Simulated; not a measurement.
# Mg3ZrN: one candidate of a structure search, part 3 of 3

Where does this trial cell of Mg3ZrN go when cell and atoms are let free?

DFT PBE, scalar-relativistic, plane waves, PAW. The steps go on from the part before.

## Step 8: Relaxing again on a mesh for the new cell

input.yaml

```yaml
crystal:
  lattice:
    - [5.8579970696, 0.0, 0.0]
    - [0.0, 5.8579970696, 0.0]
    - [0.0, 0.0, 5.8579970696]
  atoms:
    - { symbol: Mg, position: [0.0, 0.5, 0.5] }
    - { symbol: Mg, position: [0.5, 0.0, 0.5] }
    - { symbol: Mg, position: [0.5, 0.5, 0.0] }
    - { symbol: Zr, position: [0.5, 0.5, 0.5], spin: 1.53 }
    - { symbol: "N", position: [0.0, 0.0, 0.0], spin: -2.81 }
basis:
  ecutwfc: 420
kpoints:
  mp_grid: { grid: [6, 6, 6] }
hamiltonian:
  xc: pbe
scf:
  occupations: { method: gaussian, width: 0.1 }
output:
  forces: true
  stress: true
  eigenvalues: true
  populations: true
  write_density: true
  write_potential: true
  elf: true
  volumetric_format: npy
magnetization:
  spin_polarized: true
relax:
  adjacent_minimum: "off"
  f_tol: 0.01
  max_steps: 80
  cell: { stress_tol: 0.05 }
```

The run is started by

```bash
dft run input.yaml --threads 1 --pin off --max-ram 2560MiB --backend cpu --events-out ev --progress --plain --runs-dir out
```

The program printed:

```text
Warning: RAYON_NUM_THREADS=1 ignored (pool sized by the plan → 1); use --threads N
Engine: dft, aarch64-unknown-linux-gnu
Pseudopotentials: kind: paw
Pseudopotential: Mg, paw, valence charge 10, recommended cutoff 420 eV (normal), Mg.paw
Pseudopotential: Zr, paw, valence charge 12, recommended cutoff 420 eV (normal), Zr.paw
Pseudopotential: N, paw, valence charge 5, recommended cutoff 420 eV (normal), N.paw
Functional definition: PBE
  parameter kappa = 0.804
  parameter beta = 0.06672455060314922
  exchange = pbe_x(kappa = kappa, mu = beta*pi^2/3)
  correlation = pbe_c(beta = beta)
Crystal: 5 atoms, lattice volume = 201.024 Å³
Basis set: ecut = 420 eV, 3887 PW (Γ), exchange–correlation on 80×80×80 points (8 copies of the dense FFT grid, shifted against one another)
Bands: 31, of which v1, the nominal top of the filled ones, is band 24 counted from 1 (23 counted from 0)
Symmetry: 48 space group operations
Space group: Pm-3m (ITA 221), of the structure as read, at distance tolerance 5.9e-5 Å
Magnetic group: BNS 221.92 (UNI 1594), of the structure as read, at distance tolerance 5.9e-5 Å
k-points: 20 of 216
Non-local potential: Mg, projectors of the file, l = 0: 3, l = 1: 2, l = 2: 1
Non-local potential: Zr, projectors of the file, l = 0: 3, l = 1: 2, l = 2: 2, l = 3: 2
Non-local potential: N, projectors of the file, l = 0: 2, l = 1: 2, l = 2: 1
PAW form: soft (Blöchl's): semilocal exchange-correlation on the pseudo side does not see the compensation charge
PAW one-centre angular grid: Mg, 110 points (default); XC on 64 Gauss nodes
PAW one-centre angular grid: Zr, 590 points (default); XC on 64 Gauss nodes
PAW one-centre angular grid: N, 110 points (default); XC on 64 Gauss nodes
Starting moments: Σ|m| = 4.34 μB on 2 of 5 sites
Initial wavefunctions: pseudopotential atomic-orbital guess
Functional: x = pbe(κ = 0.804, μ = 0.2195149727645171), c = pbe(β = 0.06672455060314922)
SCF iter   1: F=—  HF=-10330.376499 eV  |F-HF|=—  |Δ(HF+E_count)|=         —  Δρ=3.38e-2 (↑2.24e-2 ↓3.38e-2)  dr2=1.61e1  dr2_m=1.71e-1  M=-0.368 μB ∫|m|=4.698 μB  β_m=0.30  ethr=3.10e-3  ⟨swp⟩=6.2  Hψ=5867  notcnv=0  defer=1
Mixer restart at iter 1: flushing history
preconditioner: auto → Kerker (q_TF=auto, 2.141 Å⁻¹)  [metal: Δε(μ)=0.005 eV  Ē_g=4.159 eV  σ=0.100 eV  W_gap=0.03  n_scr=26 (ndim 8)  ℏωp=10.1 eV  f_vac=0.035  D(μ)=11.30/eV (n_scr^D=92)]
spin=Collinear: Kerker preconditioning applied to the charge; magnetization (m = ρ↑ − ρ↓) channel mixes plain (no charge-response kernel on spin).
SCF iter   2: F=—  HF=-10330.178489 eV  |F-HF|=—  |Δ(HF+E_count)|=   1.98e-1  Δρ=1.76e-2 (↑1.76e-2 ↓1.61e-2)  dr2=8.46e0  dr2_m=2.45e-2  M=-0.223 μB ∫|m|=5.067 μB  β_m=0.55  ethr=3.10e-3  ⟨swp⟩=2.8  Hψ=2193  notcnv=0  defer=52
SCF iter   3: F=—  HF=-10328.857072 eV  |F-HF|=—  |Δ(HF+E_count)|=    1.32e0  Δρ=7.03e-3 (↑7.03e-3 ↓6.92e-3)  dr2=8.88e-1  dr2_m=3.45e-2  M=0.680 μB ∫|m|=6.106 μB  β_m=0.72  ethr=3.10e-3  ⟨swp⟩=3.2  Hψ=2288  notcnv=0  defer=59
SCF iter   4: F=—  HF=-10328.969365 eV  |F-HF|=—  |Δ(HF+E_count)|=   1.12e-1  Δρ=3.42e-3 (↑3.42e-3 ↓2.43e-3)  dr2=1.21e-1  dr2_m=2.59e-3  M=0.939 μB ∫|m|=6.192 μB  β_m=0.86  ethr=1.89e-3  ⟨swp⟩=2.0  Hψ=1804  notcnv=0  defer=71
SCF iter   5: F=—  HF=-10329.031305 eV  |F-HF|=—  |Δ(HF+E_count)|=         —  Δρ=1.34e-3 (↑1.28e-3 ↓1.34e-3)  dr2=1.12e-2  dr2_m=1.64e-3  M=0.933 μB ∫|m|=6.073 μB  β_m=0.86  ethr=2.57e-4  ⟨swp⟩=2.2  Hψ=1960  notcnv=0  defer=69
Mixer restart at iter 5: flushing history
SCF iter   6: F=—  HF=-10329.036222 eV  |F-HF|=—  |Δ(HF+E_count)|=   4.92e-3  Δρ=5.65e-4 (↑5.42e-4 ↓5.65e-4)  dr2=4.45e-3  dr2_m=1.75e-4  M=0.931 μB ∫|m|=6.068 μB  β_m=0.93  ethr=2.39e-5  ⟨swp⟩=2.0  Hψ=1618  notcnv=0  defer=69
SCF iter   7: F=—  HF=-10329.039382 eV  |F-HF|=—  |Δ(HF+E_count)|=   3.16e-3  Δρ=1.82e-4 (↑1.82e-4 ↓1.54e-4)  dr2=1.09e-3  dr2_m=2.18e-6  M=0.929 μB ∫|m|=6.064 μB  β_m=0.96  ethr=9.47e-6  ⟨swp⟩=2.0  Hψ=1544  notcnv=0  defer=72
SCF iter   8: F=—  HF=-10329.039721 eV  |F-HF|=—  |Δ(HF+E_count)|=   3.39e-4  Δρ=2.07e-4 (↑2.07e-4 ↓1.14e-4)  dr2=2.03e-4  dr2_m=1.55e-5  M=0.928 μB ∫|m|=6.051 μB  β_m=0.96  ethr=2.33e-6  ⟨swp⟩=2.0  Hψ=1533  notcnv=0  defer=72
SCF iter   9: F=—  HF=-10329.039876 eV  |F-HF|=—  |Δ(HF+E_count)|=   1.55e-4  Δρ=7.15e-5 (↑7.15e-5 ↓5.26e-5)  dr2=2.67e-5  dr2_m=5.05e-6  M=0.928 μB ∫|m|=6.048 μB  β_m=0.98  ethr=4.33e-7  ⟨swp⟩=2.0  Hψ=1627  notcnv=0  defer=72
SCF iter  10: F=—  HF=-10329.039856 eV  |F-HF|=—  |Δ(HF+E_count)|=   1.97e-5  Δρ=1.82e-5 (↑1.82e-5 ↓1.15e-5)  dr2=2.54e-6  dr2_m=9.04e-8  M=0.928 μB ∫|m|=6.049 μB  β_m=0.99  ethr=5.67e-8  ⟨swp⟩=2.0  Hψ=1564  notcnv=0  defer=72
SCF iter  11: F=—  HF=-10329.039864 eV  |F-HF|=—  |Δ(HF+E_count)|=   7.09e-6  Δρ=6.87e-6 (↑6.87e-6 ↓4.25e-6)  dr2=5.69e-7  dr2_m=9.57e-9  M=0.928 μB ∫|m|=6.049 μB  β_m=1.00  ethr=5.40e-9  ⟨swp⟩=2.0  Hψ=1567  notcnv=0  defer=72
SCF iter  12: F=—  HF=-10329.039864 eV  |F-HF|=—  |Δ(HF+E_count)|=   2.87e-7  Δρ=3.42e-6 (↑3.42e-6 ↓9.85e-7)  dr2=1.12e-7  dr2_m=5.40e-9  M=0.928 μB ∫|m|=6.049 μB  β_m=1.00  ethr=1.21e-9  ⟨swp⟩=2.0  Hψ=1533  notcnv=0  defer=72
SCF iter  13: F=—  HF=-10329.039864 eV  |F-HF|=—  |Δ(HF+E_count)|=   2.19e-8  Δρ=9.40e-7 (↑9.40e-7 ↓4.19e-7)  dr2=4.62e-9  dr2_m=3.99e-10  M=0.928 μB ∫|m|=6.049 μB  β_m=1.00  ethr=2.38e-10  ⟨swp⟩=2.0  Hψ=1511  notcnv=0  defer=72
SCF iter  14: F=-10329.039864 eV  HF=-10329.039864 eV  |F-HF|=1.22e-10  |Δ(HF+E_count)|=   1.38e-9  Δρ=2.12e-7 (↑2.12e-7 ↓2.01e-7)  dr2=2.94e-10  dr2_m=5.77e-12  M=0.928 μB ∫|m|=6.049 μB  ethr=9.84e-12  ⟨swp⟩=12.4  Hψ=8137  notcnv=0
SCF 1 converged in 14 iterations: F = -10329.039864 eV  dr2 = 2.94e-10
relax step   1: F+E_penalty+E_count = -10329.03986383 eV  Δ(F+E_penalty+E_count) = +0.000e0 eV  max|allowed force component| = 3.165e-28 eV/Å  Δτ_max = 0.0000 Å  P = +0.006 GPa  Ω = 201.024 Å³  (14 SCF iters, dr2 threshold 1.00e-7 eV, accepted)
Initial density: handed on by an earlier stage of this run
Starting moments: Σ|m| = 4.34 μB on 2 of 5 sites; this step starts from the density that it was given
Initial wavefunctions: pseudopotential atomic-orbital guess (no wavefunctions were taken with the density)
iter 1 solved again at ethr=1.40e-7 eV; its pass at ethr=3.10e-3 eV (dr2=6.58e-5 eV) is discarded
SCF iter   1: F=—  HF=-10329.039866 eV  |F-HF|=—  |Δ(HF+E_count)|=         —  Δρ=2.84e-7 (↑2.84e-7 ↓2.64e-7)  dr2=3.65e-10  dr2_m=1.42e-11  M=0.928 μB ∫|m|=6.049 μB  β_m=0.65  ethr=1.40e-7  ⟨swp⟩=3.0  Hψ=8909  notcnv=0
eigensolver tolerance schedule: the retry pair's looser diagonalisation over-reported the residual by 180506.64 of it (diagonalisation noise at an unbounded share of the residual, at the tolerance the schedule requests for it); recorded, not acted on — ethr = c·dr2/N_el stays at c = 1.0e-1
preconditioner: auto → Kerker (q_TF=auto, 1.619 Å⁻¹)  [metal: Δε(μ)=0.000 eV  Ē_g=3.292 eV  σ=0.100 eV  W_gap=0.00  n_scr=18 (ndim 8)  ℏωp=9.4 eV  f_vac=0.049  D(μ)=4.93/eV (n_scr^D=26)]
spin=Collinear: Kerker preconditioning applied to the charge; magnetization (m = ρ↑ − ρ↓) channel mixes plain (no charge-response kernel on spin).
SCF iter   2: F=—  HF=-10329.039864 eV  |F-HF|=—  |Δ(HF+E_count)|=   1.89e-6  Δρ=1.85e-7 (↑1.83e-7 ↓1.85e-7)  dr2=1.53e-10  dr2_m=7.91e-12  M=0.928 μB ∫|m|=6.049 μB  β_m=0.47  ethr=1.00e-12  ⟨swp⟩=3.9  Hψ=3255  notcnv=0
SCF iter   3: F=—  HF=-10329.039864 eV  |F-HF|=—  |Δ(HF+E_count)|=  4.37e-11  Δρ=1.08e-7 (↑1.02e-7 ↓1.08e-7)  dr2=6.11e-11  dr2_m=2.88e-12  M=0.928 μB ∫|m|=6.049 μB  β_m=0.74  ethr=1.00e-12  ⟨swp⟩=1.0  Hψ=1240  notcnv=0
SCF iter   4: F=-10329.039864 eV  HF=-10329.039864 eV  |F-HF|=2.73e-11  |Δ(HF+E_count)|=  8.00e-11  Δρ=7.10e-8 (↑7.10e-8 ↓3.96e-8)  dr2=3.20e-11  dr2_m=1.87e-12  M=0.928 μB ∫|m|=6.049 μB  ethr=1.00e-12  ⟨swp⟩=5.8  Hψ=6039  notcnv=0
SCF 2 converged in 4 iterations: F = -10329.039864 eV  dr2 = 3.20e-11
relax step   2: F+E_penalty+E_count = -10329.03986383 eV  Δ(F+E_penalty+E_count) = -1.110e-10 eV  max|allowed force component| = 2.093e-28 eV/Å  Δτ_max = 0.0000 Å  P = +0.006 GPa  Ω = 201.024 Å³  stress off target by 6.23e-3 GPa  SCF on the basis re-selected at this cell (its energy is not comparable with the rows above)  (4 SCF iters)
basis re-selected at this cell: Δ(F+E_penalty+E_count) = -1.110e-10 eV, ΔP = +0.000 GPa vs the last step (what re-selecting the basis moved, of the pressure what is left beyond the Pulay correction that the steps carried, after the strain that the cell walked since its last selection, with what the two solves' SCF thresholds leave and, on support functions, any second-order correction that the steps lacked; it is no measure of the basis error at this ecutwfc). This SCF's stress stands 6.23e-3 GPa from its target on what of the cell is left free (relax.cell.stress_tol is 5.00e-2 GPa) and its largest allowed force component is 2.09e-28 eV/Å (relax.f_tol is 1.00e-2 eV/Å): within both
SCF converged after 4 iterations
Magnetization: 0.9277 μB (23.9639 up, 23.0361 down)
Absolute magnetization: 6.0516 μB (∫|ρ↑−ρ↓|, with the PAW one-centre terms)
Spin contamination: 2.5541 ħ² per cell (⟨S²⟩ above its minimum at these occupations)
Per-site moments (μB) at R_I (Å): [(0.0970702951387902, 1.2082118956049999), (0.09707029513879004, 1.2082118956049999), (0.09707029513879047, 1.2082118956049999), (1.3884178518385664, 1.2082118956049999), (-2.553792656984803, 1.708669648985097)]
Free energy (F): -10329.039864 eV
Harris-Foulkes:  -10329.039864 eV  (|F-HF|=2.73e-11)
Internal energy: -10329.015210 eV  (E = F + TS)
E sigma→0 (E₀):  -10329.027537 eV
Entropy (-TS):   -0.024654 eV (-4.931 meV/atom)
Fermi energy:    1.694240 eV
--- Per-component energies (eV) ---
  E_band       = -1446.044239
  E_kinetic    = 672.090273
  E_local      = -7376.423567  (includes V_loc(G=0)·N_el)
  E_nonlocal   = 421.805461
  E_hartree    = 2695.041168
  E_xc         = -297.339847
  E_vxc        = -364.197936  (∫ρ·V_xc dr)
  E_paw        = -3961.163782  (= ΣΔE_a)
  E_vpaw       = -189.401101  (= ΣTr[D̂ρ^β])
  E_aug_tail   = 0.000103  (compensation charges beyond the density's cutoff)
  E_ewald      = -2483.025019
  E_smearing   = -0.024654  (= −TS)
  E_closure    = -0.000000  (closes the sum)
  Σ components = -10329.039864   (vs F -10329.039864, Δ=0.00e0)
--- Forces (eV/Å), atoms counted from 1 ---
  atom   1  Mg     0.00000000    -0.00000000     0.00000000
  atom   2  Mg     0.00000000    -0.00000000     0.00000000
  atom   3  Mg     0.00000000    -0.00000000     0.00000000
  atom   4  Zr     0.00000000    -0.00000000    -0.00000000
  atom   5  N     -0.00000000    -0.00000000    -0.00000000
  max |Σ_I F_I| component: 1.03e-27 eV/Å
--- Stress (GPa, compression-positive) ---
        0.006227       0.000000       0.000000
        0.000000       0.006227      -0.000000
        0.000000       0.000000       0.006227
  P = ⅓ Tr σ = 0.0062 GPa (0.062 kbar)
--- Band table (eV; the first three rows and the last of 40) ---
  k-point 0 ↑: bands = ["-74.2154", "-74.2153", "-74.2153", "-47.3376", "-40.9814", "-40.9814", "-40.9814", "-40.9813", "-40.9813", "-40.9813", "-40.9736", "-40.9736", "-40.9736", "-25.5114", "-25.5114", "-25.5114", "-8.5223", "-2.4711", "0.0778", "0.0778", "1.6994", "1.6994", "1.6994", "1.9478", "1.9478", "1.9478", "3.0757", "3.0757", "3.0757", "4.9711", "4.9711"]
  k-point 1 ↑: bands = ["-74.2154", "-74.2153", "-74.2153", "-47.3376", "-40.9814", "-40.9814", "-40.9814", "-40.9813", "-40.9813", "-40.9813", "-40.9737", "-40.9737", "-40.9735", "-25.5121", "-25.5114", "-25.5114", "-8.5209", "-2.3853", "0.0102", "0.0994", "1.5982", "1.6033", "1.6033", "1.9545", "2.0805", "2.0805", "2.7610", "3.0221", "3.0221", "4.8901", "5.1068"]
  k-point 2 ↑: bands = ["-74.2154", "-74.2153", "-74.2153", "-47.3377", "-40.9814", "-40.9813", "-40.9813", "-40.9813", "-40.9813", "-40.9813", "-40.9737", "-40.9737", "-40.9733", "-25.5134", "-25.5114", "-25.5114", "-8.5182", "-2.1833", "-0.1725", "0.1442", "1.3383", "1.4889", "1.4889", "1.9680", "2.3205", "2.3205", "2.5216", "2.8554", "2.8554", "4.6832", "5.2913"]
  k-point 19 ↓: bands = ["-74.1965", "-74.1965", "-74.1965", "-46.4670", "-40.9654", "-40.9654", "-40.9654", "-40.9649", "-40.9649", "-40.9649", "-40.9398", "-40.9398", "-40.9397", "-24.4697", "-24.4697", "-24.4697", "-12.3631", "-1.0212", "-1.0212", "-1.0212", "0.7714", "0.8263", "0.8263", "0.8263", "2.2072", "2.2072", "2.2072", "2.6700", "2.6700", "5.8358", "5.8358"]
--- Relaxed structure (1 steps of the walk, 1 accepted, 1 SCFs on fresh bases) ---
  F+E_penalty+E_count = -10329.03986383 eV   max|allowed force component| = 2.093e-28 eV/Å   (the final SCF, on the basis selected at the relaxed cell)
  cell:  # Å, volume = 201.0238 Å³
    - [5.8579970696, 0.0, 0.0]
    - [0.0, 5.8579970696, 0.0]
    - [0.0, 0.0, 5.8579970696]
  atoms:
    - { symbol: Mg, position: [0.0, 0.49999999999999994, 0.49999999999999994] }
    - { symbol: Mg, position: [0.49999999999999994, 0.0, 0.49999999999999994] }
    - { symbol: Mg, position: [0.49999999999999994, 0.49999999999999994, 0.0] }
    - { symbol: Zr, position: [0.49999999999999994, 0.49999999999999994, 0.49999999999999994] }
    - { symbol: N, position: [0.0, 0.0, 0.0] }
--- Löwdin populations: 5 sites ---
  site symbol       q [e]    m [muB]
     0     Mg      9.3955    -0.0177
     1     Mg      9.3955    -0.0177
     2     Mg      9.3955    -0.0177
     3     Zr     12.8114     3.0560
     4      N      5.3252    -2.6206
  spilling = 0.014405 (of n_electrons = 47.000000)
```

It took 41 s on 1 thread of Arm Neoverse V1, shared host; peak memory 0.55 GiB.

Relaxation path:

```
step  energy from step 1 (eV/cell)  largest force component (eV/Å)  pressure (GPa)  volume (Å³)
   1                        0.0000                          0.0000            0.01       201.02
   2                        0.0000                          0.0000            0.01       201.02
```

Step 1 is the start. Step 2 repeats the geometry before it on a plane-wave basis chosen anew for that cell, so its energy need not be comparable with the rows above.

|  | before | after | change |
| --- | --- | --- | --- |
| a (Å) | 5.858 | 5.858 | 0.0 % |
| b (Å) | 5.858 | 5.858 | 0.0 % |
| c (Å) | 5.858 | 5.858 | 0.0 % |
| volume (Å³/atom) | 40.20 | 40.20 | 0.0 % |
| shortest distance (Å) | 2.929 | 2.929 | 0.0 % |
| space group (0.01 Å) | Pm-3m | Pm-3m | same |

Forces and stress were held to the start's 48 operations: a distortion of lower symmetry was not tested.

By site:

```csv
atom,moment in the atom's sphere (μB),Löwdin electrons
Mg1,0.10,9.40
Mg2,0.10,9.40
Mg3,0.10,9.40
Zr4,1.39,12.81
N5,-2.55,5.33
```

The Löwdin counts miss 0.68 of the 47 electrons, which the atomic orbitals do not span, so they are no charges.

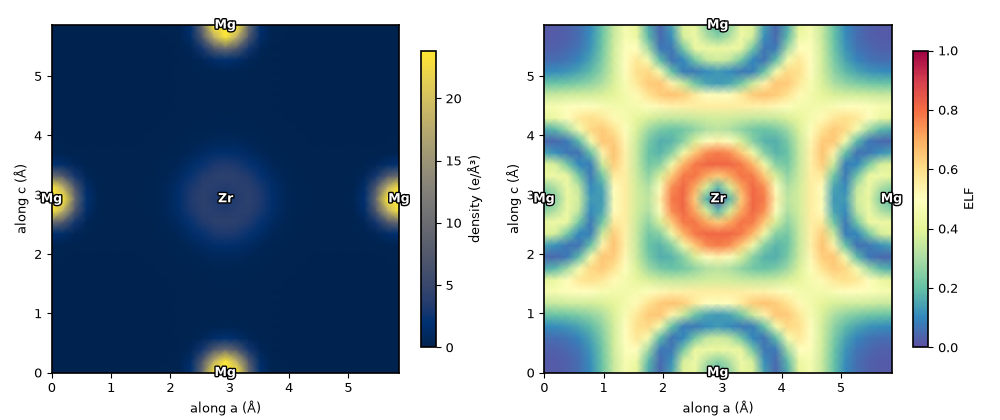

Density (left) and ELF (right) in a lattice plane of the grid's cell (edges 5.86 and 5.86 Å, at 0.500 of the third edge), which holds Mg and Zr. Only atoms in the plane are labelled; the density scale stops at 23.84 e/Å³. Both are smooth fields of the valence electrons: close to the nuclei they are not physical.

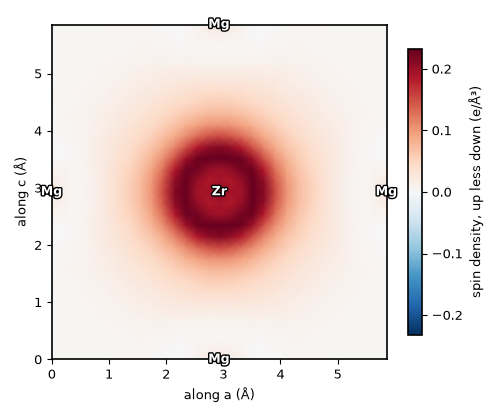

Spin density in a lattice plane of the grid's cell (edges 5.86 and 5.86 Å, at 0.500 of the third edge), which holds Mg and Zr.

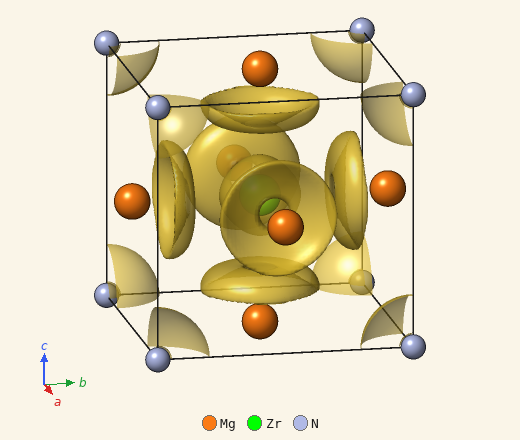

Surface of ELF = 0.60, drawn in one cell.

The highest ELF values outside the cores: 0.87 in the shell around N, 0.6 Å from N; 0.66 beside Mg, off the lines to its neighbours, 1.4 Å from Mg; 0.56 on the Mg–Zr line, 1.4 Å from Mg.

## Step 9: A further run, with the input changed

input.yaml, as its differences from that of step 8:

```diff
@@ -14,3 +14,3 @@
 kpoints:
-  mp_grid: { grid: [6, 6, 6] }
+  mp_grid: { grid: [6, 6, 6], kspacing: 0.3 }
 hamiltonian:
@@ -19,11 +19,7 @@
   occupations: { method: gaussian, width: 0.1 }
+  max_iter: 80
 output:
   forces: true
+  eigenvalues: true
   stress: true
-  eigenvalues: true
-  populations: true
-  write_density: true
-  write_potential: true
-  elf: true
-  volumetric_format: npy
 magnetization:
```

The run is started by

```bash
dft run input.yaml --threads 1 --pin off --max-ram 2560MiB --backend cpu --events-out ev --progress --plain --runs-dir out
```

The program printed:

```text
Error: invalid value for `kpoints.mp_grid.kspacing`: mutually exclusive with `grid` — set one or the other
```

Wall time 0.09 s (1 thread of Arm Neoverse V1, shared host); peak memory 0.076 GiB.

## Step 10: Reading the log

The run ended at the input check. The line that matters: «invalid value for `kpoints.mp_grid.kspacing`: mutually exclusive with `grid` — set one or the other»

Look at the input: kpoints.mp_grid.kspacing is 0.3. The mesh can't be built from what was typed.

Fix: delete kpoints.mp_grid.kspacing.

## Step 11: Summary of results

What follows sums up all 3 parts. Changes of volume or cell count from the first structure of part 1.

| quantity | value |
| --- | --- |
| symmetry at the end (tolerance 0.05 Å) | space group Pm-3m (No. 221) |
| conventional cell | a = 5.858 Å, b = 5.858 Å, c = 5.858 Å, α = 90.00°, β = 90.00°, γ = 90.00° |
| volume | 40.20 Å³/atom |
| energy over the elements (uncorrected; H, N, O, F and Cl as molecules) | +2.04 eV/atom |
| gap on the mesh | none (metal) |
| total moment | 0.93 μB/cell |

**Reading.** The space group Pm-3m (No. 221) is kept, and the volume per atom grows by 92.8 % from the first guess. The formation energy is positive, so the separate elements lie lower. No finished test with a distortion of lower symmetry is shown, so the end may be a saddle point. Other magnetic orders were not searched.
